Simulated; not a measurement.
**Se_H in BeH2 (Ibam): charge-transition levels and formation energies**

Charge states of Se_H in BeH2 (Ibam), set against the band edges. Model: a cell of 108 host atoms with 1 H taken out and 1 Se put in.

Calculated with an electronic-structure code; place-levels on PBEsol runs: charge-transition levels and formation energies with image-charge correction and potential alignment at the atomic sites.

### 1. Starting point

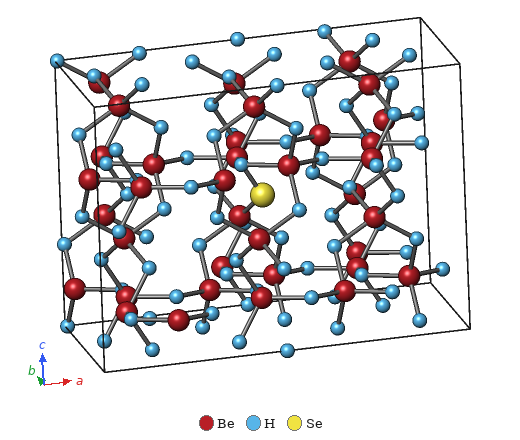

Start, viewed slightly off an axis; beryllium red, hydrogen blue, selenium yellow. Bonds to atoms that aren't drawn are left out. Some periodic images of atoms are drawn too.

The cell holds 108 atoms: 36 Be, 71 H and 1 Se. Its edges and angles: a = 11.852 Å, b = 9.625 Å, c = 7.538 Å, α = 90.0°, β = 90.0°, γ = 66.9°. It derives from BeH2 (space group Ibam). Nearest the centre at fractional (0.550, 0.360, 0.346): Se45 at 0.00 Å, Be27 at 1.43 Å, Be4 at 1.44 Å, H93 at 2.13 Å, H39 at 2.32 Å, H69 at 2.33 Å, H75 at 2.38 Å, H88 at 2.41 Å.

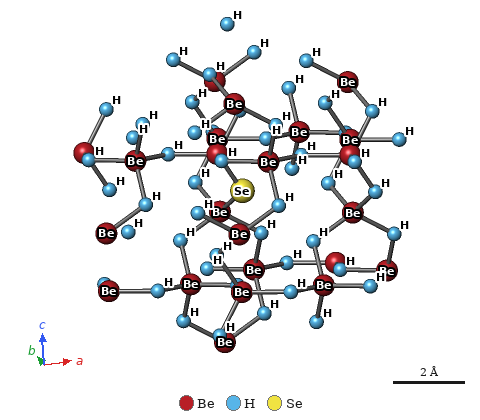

The atoms within 5 Å of the centre. Bonds to atoms that aren't drawn are left out.

The host's dielectric constants go in as inputs: (3.63, 3.74, 3.59) for the electrons alone, (4.37, 5.16, 5.26) with the ions, computed on the host (DFPT, PBEsol).

The cell's shortest repeat is 7.5 Å.

### 2. Charge states

A transition level is the Fermi level at which two charge states cost the same, so each charge needs its own total energy, at its own relaxed structure.

Each atom starts 0.08 Å or so off its site in a random direction. Forces are taken at the zone centre alone. The cell holds 1 electron more than the neutral one, with a uniform background that keeps it neutral on the whole.

One state's input; the others differ in charge, spin, start and seed, and in occupations where the table says so.

Input file qm1.relax/input.yaml:

```yaml
crystal:
  lattice:
    - [7.98665233, 8.75735956, 0.0]
    - [-3.99332617, 8.75735956, 0.0]
    - [0.0, 0.0, 7.53777216]
  atoms:
    - { symbol: Be, position: [0.16666667, 0.33333333, 0.75] }
    - { symbol: Be, position: [0.16666667, 0.83333333, 0.25] }
[... 1 atom line left out ...]
    - { symbol: Be, position: [0.5, 0.5, 0.25] }
    - { symbol: Be, position: [0.83333333, 0.16666667, 0.25] }
[... 4 atom lines left out ...]
    - { symbol: Be, position: [0.5, 0.5, 0.75] }
[... 4 atom lines left out ...]
    - { symbol: Be, position: [0.59560626, 0.07248724, 0.5] }
[... 6 atom lines left out ...]
    - { symbol: Be, position: [0.51645608, 0.65163742, 0.5] }
[... 4 atom lines left out ...]
    - { symbol: Be, position: [0.48354392, 0.34836258, 0.5] }
[... 5 atom lines left out ...]
    - { symbol: Be, position: [0.40439374, 0.42751276, 0.0] }
[... 5 atom lines left out ...]
    - { symbol: H, position: [0.55036187, 0.36008745, 0.65399535] }
[... 5 atom lines left out ...]
    - { symbol: Se, position: [0.55036187, 0.36008745, 0.34600465] }
[... 18 atom lines left out ...]
    - { symbol: H, position: [0.64046023, 0.53981063, 0.5] }
[... 4 atom lines left out ...]
    - { symbol: H, position: [0.47972034, 0.20055052, 0.5] }
[... 5 atom lines left out ...]
    - { symbol: H, position: [0.35953977, 0.46018937, 0.5] }
[... 1 atom line left out ...]
    - { symbol: H, position: [0.6928731, 0.12685604, 0.5] }
[... 3 atom lines left out ...]
    - { symbol: H, position: [0.52027966, 0.29944948, 0.0] }
[... 6 atom lines left out ...]
    - { symbol: H, position: [0.38993767, 0.52051165, 0.15399535] }
    - { symbol: H, position: [0.72327101, 0.18717831, 0.15399535] }
[... 3 atom lines left out ...]
    - { symbol: H, position: [0.61006233, 0.47948835, 0.15399535] }
[... 5 atom lines left out ...]
    - { symbol: H, position: [0.44963813, 0.13991255, 0.15399535] }
[... 6 atom lines left out ...]
    - { symbol: H, position: [0.44963813, 0.63991255, 0.34600465] }
    - { symbol: H, position: [0.78297146, 0.30657922, 0.34600465] }
    - { symbol: H, position: [0.78297146, 0.80657922, 0.84600465] }
  host:
    repeats: [1, 1, 1]
    atoms:
      - { symbol: Be, position: [0.16666667, 0.33333333, 0.75] }
      - { symbol: Be, position: [0.16666667, 0.83333333, 0.25] }
      # ... 106 more atoms of the perfect host
total_charge: -1
basis:
  ecutwfc: 420
  xc_grid: 2
hamiltonian:
  xc: pbesol
kpoints:
  mp_grid: { grid: [1, 1, 1] }
scf:
  occupations: { method: fixed }
  max_iter: 80
output:
  forces: true
  charged_corrections:
    epsilon: [3.63, 3.74, 3.59]
    static_epsilon: [4.37, 5.16, 5.26]
    defect_position: [0.545544, 0.365929, 0.348291]
relax:
  f_tol: 0.03
  max_steps: 80
  random_displacement: { amplitude: 0.08, seed: 4525 }
checkpoint:
  write: "../qm1.relax.run"
  compress: false
  write_wavefunctions: true
  write_every: 100000
```

Command:

```
> dft run input.yaml --threads 2 --pin off --max-ram 3768MiB --backend cpu --events-out ev --progress --plain --runs-dir out
```

The run of this state that the levels use, under PBEsol:

Input file qm1.point/input.yaml:

```yaml
crystal:
  checkpoint: "../qm1.relax.run"
  host: checkpoint
total_charge: -1
basis:
  ecutwfc: 420
  xc_grid: 2
hamiltonian:
  xc: pbesol
kpoints:
  mp_grid: { grid: [1, 1, 1] }
scf:
  occupations: { method: fixed }
  max_iter: 80
output:
  forces: true
  eigenvalues: true
  charged_corrections:
    epsilon: [3.63, 3.74, 3.59]
    static_epsilon: [4.37, 5.16, 5.26]
    defect_position: [0.545544, 0.365929, 0.348291]
  eigenstates: { localisation: true }
  populations: true
  band_densities: [{ bands: [v1, v1] }, { bands: [c1, c1] }]
  write_density: true
  write_potential: true
  volumetric_format: npy
  elf: true
checkpoint:
  read: "../qm1.relax.run"
  write: "../qm1.point.run"
  compress: false
  write_wavefunctions: false
  write_every: 100000
```

Relaxations under PBEsol at the zone centre alone; times on 2 threads of AMD EPYC 9R45, shared host:

```tsv
charge	moment (μB)	occupations	outcome	steps	largest displacement against the far atoms (Å)	time
−1	0	fixed	converged	13	0.76	29 s
0	1	fixed	converged	10	0.64	48 s
+1	0	fixed	converged	30	1.51	63 s
```

Single points under PBEsol at the zone centre alone; times on 2 threads of AMD EPYC 9R45, shared host:

```tsv
charge	moment (μB)	occupations	outcome	time
−1	0	fixed	converged	2.3 s
0	1	fixed	converged	13 s
+1	0	fixed	converged	2.4 s
```

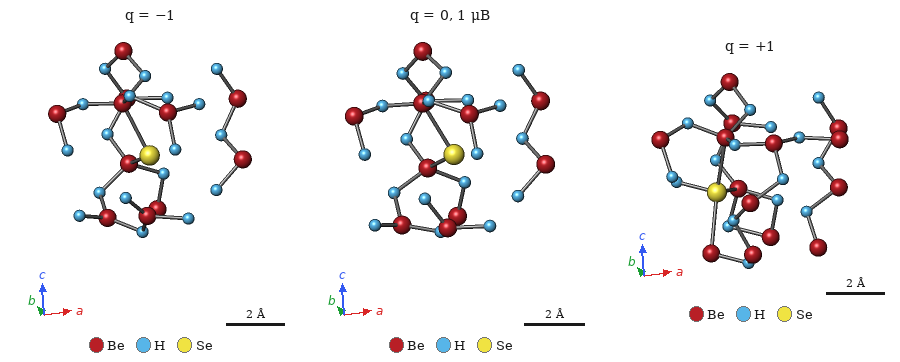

The structures near the centre after relaxation with PBEsol, by charge.

Distances (Å) from Se45 to the nearest atoms after relaxation with PBEsol:

```tsv
charge	moment (μB)	1.	2.	3.	4.	5.	6.
−1	0	Be 2.07	Be 2.10	Be 2.39	H 2.62	H 2.66	Be 2.69
0	1	Be 2.09	Be 2.12	H 2.55	H 2.59	H 2.61	H 2.62
+1	0	H 1.50	Be 2.13	Be 2.17	Be 2.24	H 2.80	H 2.80
```

### 3. place-levels, PBEsol

A charged cell interacts with its images and the background, and its potential has another zero than the host's. place-levels removes the first by a point-charge model, screened by the static dielectric constant since the ions have relaxed around the charge, and the second by comparing potentials at atoms far from the defect.

The host is a run of the defect-free crystal in the same cutoffs, grids and k-points, so that basis and sampling errors cancel in part in the differences. Chemical potentials are energies per atom of H (H2 molecule) and Se (trigonal (grey) selenium), run with the same functional and cutoff.

Input file levels.point.yaml:

```yaml
host:
  run: host.point.run
states: [qm1.point.run, q0_M1.point.run, qp1.point.run]
geometry_from:
  qm1.point.run: qm1.relax.run
  q0_M1.point.run: q0_M1.relax.run
  qp1.point.run: qp1.relax.run
  host.point.run: host.relax.run
chemical_potentials:
  H:
    energy: -15.609288
    dataset: "<sha256 of the dataset>"
  Se:
    energy: -5424.207155
    dataset: <sha256 of the dataset>
```

Command:

```
> dft place-levels levels.point.yaml -- --threads 2 --pin off --max-ram 3768MiB
```

What it wrote:

```text
[... repeated set-up lines and file paths are left out, and long positions are rounded to six places ...]
(+1/0) 3.471 eV above the valence edge, 1.405 eV under the conduction edge; not on the lower envelope
(0/-1) 2.468 eV above the valence edge, 2.408 eV under the conduction edge; not on the lower envelope
(+1/-1) 2.969 eV above the valence edge, 1.907 eV under the conduction edge: charges between them are lowest nowhere
formation energy of charge +1: -1.471 eV with the Fermi level at the valence edge
formation energy of charge 0: +2.001 eV with the Fermi level at the valence edge
formation energy of charge -1: +4.468 eV with the Fermi level at the valence edge
  edges by pbesol, gap 4.876 eV; the host is sampled to repeats of 7.54 Å
  the defect's cells are sampled to repeats of 7.54 Å, like sampling
  charge +1: -9791.9900 eV with its correction of +0.714 eV, at epsilon [4.37, 5.16, 5.26], aligned at sites: +0.2872 eV, mean over 25 atomic sites at or beyond 3.77 Å from the defect at [0.5455, 0.3659, 0.3483], with -0.019547 for the charge's moments and [...]
  charge 0: +0.000 eV for its dipole among its images, +0.000 omitted
  charge -1: -9787.9746 eV with its correction of -0.172 eV, at epsilon [4.37, 5.16, 5.26], aligned at sites: +0.5989 eV, mean over 25 atomic sites at or beyond 3.77 Å from the defect at [0.5455, 0.3659, 0.3483], with +0.166350 for the charge's moments and [...]
  of the host: its band edges are its mesh's, and a band can turn off it. A run with kpoints.band_path: { path: [VBM, CBM], npoints: 1 } finds the zone's; [...]
  of states[2] (qp1.point.run): how wide its charge is, is not read beside other atoms or cores, and a band state would take no correction. [...]
  of states[1] (q0_M1.point.run): its only k-point is the zone centre, where a defect's energies can be off by tenths of an eV or more: see "From the zone centre to a mesh" in the quickstart
  of states[0] (qm1.point.run): how wide its charge is, is not read beside other atoms or cores, and a band state would take no correction. [...]
```

Run time: 0.23 s. Hardware: 2 threads of AMD EPYC 9R45, shared host.

Under PBEsol the gap is 4.88 eV, (+1/0) 3.47, (0/−1) 2.47 eV; the steps are inverted, so the lowest state changes at (+1/−1) 2.97 eV.

Levels between the charges placed, in eV above the valence top:

```tsv
	gap (eV)	(+1/0)	(0/−1)
PBEsol	4.88	3.47	2.47
```

Corrections by state:

```tsv
charge	moment (μB)	image terms and alignment (eV)	band filling (eV)	ε used	over the lowest of its charge, as the program ranks them, band filling apart (eV)
+1	0.0	0.714	-	principal values (4.37, 5.16, 5.26)	0.000
0	1.0	0.000	-	-	0.000
−1	0.0	-0.172	-	principal values (4.37, 5.16, 5.26)	0.000
```

From the program's caveats on the states, each cut to its opening words:

- charge +1, −1: how wide its charge is, is not read beside other atoms or cores, and a band state would take no correction
- charge +1, 0 (1 μB), −1: its only k-point is the zone centre, where a defect's energies can be off by tenths of an eV or more
- charge +1: its alignment with the host at atomic sites is doubtful: the mean over the far sites moves by +0.0673 eV from their farther parts to their nearer, more than [...]
- charge +1: the far atoms show a dipole or second moment of the defect's charge, for which the correction takes or leaves out 0.341 eV: further moments aren't read, and [...]
- charge +1: its displacements don't fall off away from the defect: farther atoms stand 0.088 Å off the host's places
- charge −1: the far atoms show a dipole or second moment of the defect's charge, for which the correction takes or leaves out 0.166 eV: further moments aren't read, and [...]

The host's formation energy from the elements is -0.062 eV per atom; it sets how far the chemical potentials can move.

Limit set by the element alone; other compounds of these elements are not counted. Chemical potentials from the elements' reference states: Be 0.00 eV, H -0.09 eV, Se 0.00 eV. Formation energy by charge state (Be-rich; gap 4.88 eV):

```tsv
charge	at valence top (eV)	at conduction bottom (eV)	correction included (eV)
+1	-1.56	3.31	0.71
0	1.91	1.91	0.00
−1	4.38	-0.50	-0.17
```

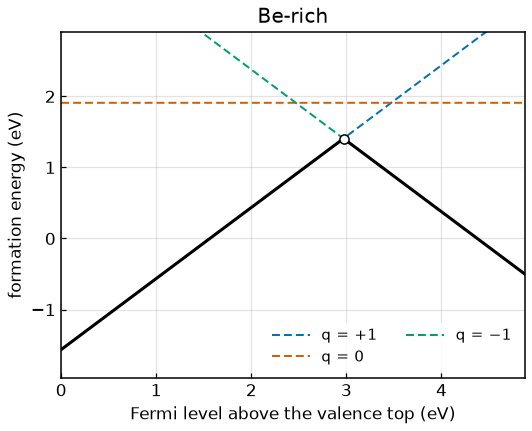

Formation energy against Fermi level; the thick line follows the lowest charge state and circles mark the transition levels.

Limit set by the element alone; other compounds of these elements are not counted. Chemical potentials from the elements' reference states: H 0.00 eV, Be -0.18 eV, Se 0.00 eV. Formation energies (H-rich), with the Fermi level at the valence top and at the conduction bottom (gap 4.88 eV):

```tsv
charge	at valence top (eV)	at conduction bottom (eV)	correction included (eV)
+1	-1.47	3.41	0.71
0	2.00	2.00	0.00
−1	4.47	-0.41	-0.17
```

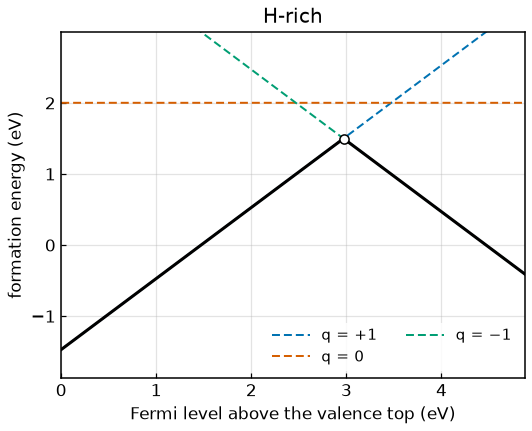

Formation energy against Fermi level; the thick line follows the lowest charge state and circles mark the transition levels.

Charge transition levels, in eV, zero at the valence-band top of the host:

```tsv
	conduction bottom	valence top
Se_H	4.88	0.00
```

```tsv
	level	energy (eV)
Se_H	(+1/−1)	2.97
```

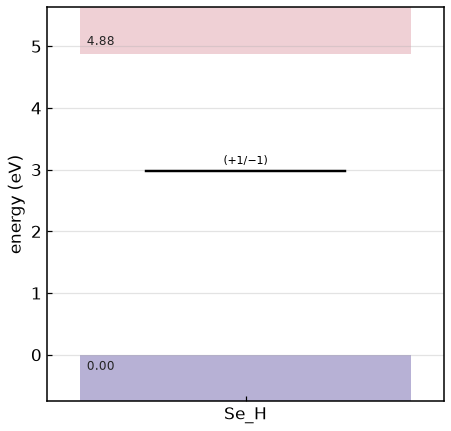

Charge transition levels. Shaded: valence and conduction bands.

### 4. place-levels, r2SCAN

r2SCAN on the same structure is run to see how far the result rests on the functional, though not on the errors that semilocal functionals share.

qm1.r2scan/input.yaml, as its differences from qm1.point/input.yaml of step 2:

```diff
@@ -5,6 +5,6 @@
 basis:
-  ecutwfc: 420
+  ecutwfc: 500
   xc_grid: 2
 hamiltonian:
-  xc: pbesol
+  xc: r2scan
 kpoints:
@@ -12,3 +12,3 @@
 scf:
-  occupations: { method: fixed }
+  occupations: { method: fermi_dirac, width: 0.01 }
   max_iter: 80
@@ -27,6 +27,4 @@
   volumetric_format: npy
-  elf: true
 checkpoint:
-  read: "../qm1.relax.run"
-  write: "../qm1.point.run"
+  write: "../qm1.r2scan.run"
   compress: false
```

Run time: 8.7 s. Hardware: 2 threads; peak memory 1.2 GiB.

Input file levels.r2scan.yaml:

```yaml
host:
  run: host.r2scan.run
states: [qm1.r2scan.run, q0_M1.r2scan.run, qp1.r2scan.run]
geometry_from:
  qm1.r2scan.run: qm1.relax.run
  q0_M1.r2scan.run: q0_M1.relax.run
  qp1.r2scan.run: qp1.relax.run
  host.r2scan.run: host.relax.run
chemical_potentials:
  H:
    energy: -15.945667
    dataset: "<sha256 of the dataset>"
  Se:
    energy: -5478.126621
    dataset: <sha256 of the dataset>
```

Command:

```
> dft place-levels levels.r2scan.yaml -- --threads 2 --pin off --max-ram 3768MiB
```

What it wrote:

```text
[...]
formation energy of charge +1: -1.529 eV with the Fermi level at the valence edge
formation energy of charge 0: +2.262 eV with the Fermi level at the valence edge
formation energy of charge -1: +5.158 eV with the Fermi level at the valence edge
  edges by r2scan, gap 5.629 eV; the host is sampled to repeats of 7.54 Å
[... the lines on each state left out ...]
```

Run time: 0.23 s. Hardware: 2 threads.

Under r2SCAN the gap is 5.63 eV, (+1/0) 3.79, (0/−1) 2.90 eV; the steps are inverted, so the lowest state changes at (+1/−1) 3.34 eV; the stage before (PBEsol) gave a gap of 4.88 eV and levels within 0.43 eV of these.

### 5. Placing the levels, LDA

LDA on the same structure is run to see how far the result rests on the functional, though not on the errors that semilocal functionals share.

Input file qm1.lda/input.yaml:

```yaml
crystal:
  checkpoint: "../qm1.relax.run"
  host: checkpoint
total_charge: -1
basis:
  ecutwfc: 420
  xc_grid: 2
hamiltonian:
  xc: lda
kpoints:
  mp_grid: { grid: [1, 1, 1] }
scf:
  occupations: { method: fermi_dirac, width: 0.01 }
  max_iter: 80
output:
  forces: true
  eigenvalues: true
  charged_corrections:
    epsilon: [3.63, 3.74, 3.59]
    static_epsilon: [4.37, 5.16, 5.26]
    defect_position: [0.545544, 0.365929, 0.348291]
checkpoint:
  write: "../qm1.lda.run"
  compress: false
  write_wavefunctions: false
  write_every: 100000
```

Elapsed: 2.9 s, on 2 threads; peak memory 0.83 GiB.

Input file levels.lda.yaml:

```yaml
host:
  run: host.lda.run
states: [qm1.lda.run, q0_M1.lda.run, qp1.lda.run]
geometry_from:
  qm1.lda.run: qm1.relax.run
  q0_M1.lda.run: q0_M1.relax.run
  qp1.lda.run: qp1.relax.run
  host.lda.run: host.relax.run
chemical_potentials:
  H:
    energy: -15.478237
    dataset: "<sha256 of the dataset>"
  Se:
    energy: -5383.259078
    dataset: <sha256 of the dataset>
```

Command:

```
> dft place-levels levels.lda.yaml -- --threads 2 --pin off --max-ram 3768MiB
```

What it wrote:

```text
[...]
formation energy of charge +1: -1.487 eV with the Fermi level at the valence edge
formation energy of charge 0: +1.990 eV with the Fermi level at the valence edge
formation energy of charge -1: +4.392 eV with the Fermi level at the valence edge
  edges by lda, gap 4.798 eV; the host is sampled to repeats of 7.54 Å
[... the lines on each state left out ...]
```

Elapsed: 0.24 s, on 2 threads.

Under LDA the gap is 4.80 eV, (+1/0) 3.48, (0/−1) 2.40 eV; the steps are inverted, so the lowest state changes at (+1/−1) 2.94 eV; the stage before (r2SCAN) gave a gap of 5.63 eV and levels within 0.49 eV of these.

### 6. Cost and result

Levels between neighbouring charges, in eV above each run's own valence top:

```tsv
	gap (eV)	(+1/0)	(0/−1)	CPU time a state at this stage (restarts are quicker than cold starts)
PBEsol, zone centre alone	4.88	3.47	2.47	11 s
r2SCAN on PBEsol structures, zone centre alone	5.63	3.79	2.90	38 s
LDA on PBEsol structures, zone centre alone	4.80	3.48	2.40	8.6 s
```

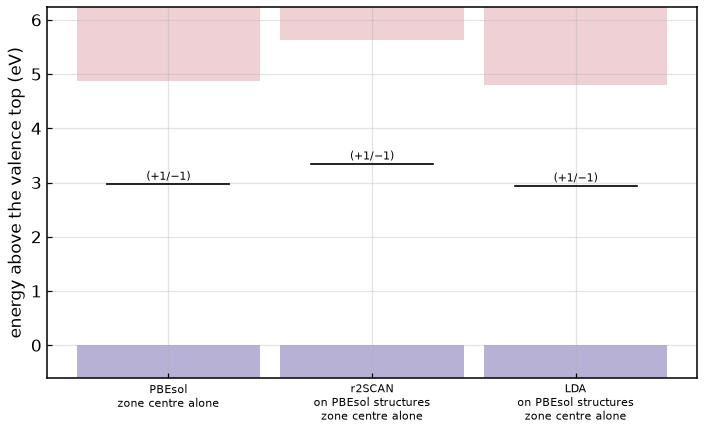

Levels between stable charges at each rung, each against its own band edges (shaded).

### 7. Results

```yaml
gap_of_the_host: 4.88 eV (PBEsol)
level_plus_1_over_0: 3.47 eV above the valence top, not a change between lowest states
level_0_minus_1: 2.47 eV above the valence top, not a change between lowest states
level_plus_1_minus_1: 2.97 eV above the valence top
lowest_of_the_charges_placed_just_above_the_valence_top_0p02_ev: +1
lowest_of_the_charges_placed_just_below_the_conduction_bottom_0p02_ev: −1
lowest_formation_energy_at_mid_gap_of_the_charges_run_be_rich: 0.87 eV
lowest_formation_energy_at_mid_gap_of_the_charges_run_h_rich: 0.97 eV
```

In words: Of the charges placed (−1, 0 and +1), the lowest changes at 2.97 eV (+1/−1) above the valence top, in a gap of 4.88 eV. (+1/−1) passes over charge 0, which lies 0.50 eV above the two there; a lower structure or spin state of it, if missed, would change that. Charges above +1 and below −1 were not placed, so these runs say nothing of levels that involve them. States placed: +1 at 0 μB; 0 at 1 μB; −1 at 0 μB. Other spin states or structures, where not listed, weren't placed. At charge +1 the atom put in ends up to 1.5 Å from its starting place, so the name tells the start alone and the levels can join different sites. Se is taken at its element; compounds, which aren't counted here, bound the chemical potentials and would shift these formation energies. The host's edges are those of its k-mesh, which holds the zone centre of the supercell; an edge off that mesh would narrow the gap. The program doubts the alignment of potentials for at least one state, a sign that the cell is small. What this leaves open: sampling at the zone centre alone can move energies of charged and open-shell states by tenths of an eV or more in cells of this size; the images are only 7.5 Å apart; PBEsol makes the gap too small and tends to spread out bound carriers.

[Logs are printed without paths, hosts, clocks, repeated set-up lines and the standing remarks that a program may print on its own settings, such as how far it seeks lower states.]

[Hosts, paths, dates, database ids (printed as entryN), source tags and the programs' standing remarks are cut or masked in the printed files.]

[Where a table of states has a column of steps, it counts the stored structures, which are thinned; the runs took as many ionic steps or more.]

[A defect's name tells the site on which it was built; relaxed atoms can leave that site.]

[For some hosts the program warned that the k-mesh of the response run may be too coarse for force constants and the static dielectric constant; such warnings are not shown here.]
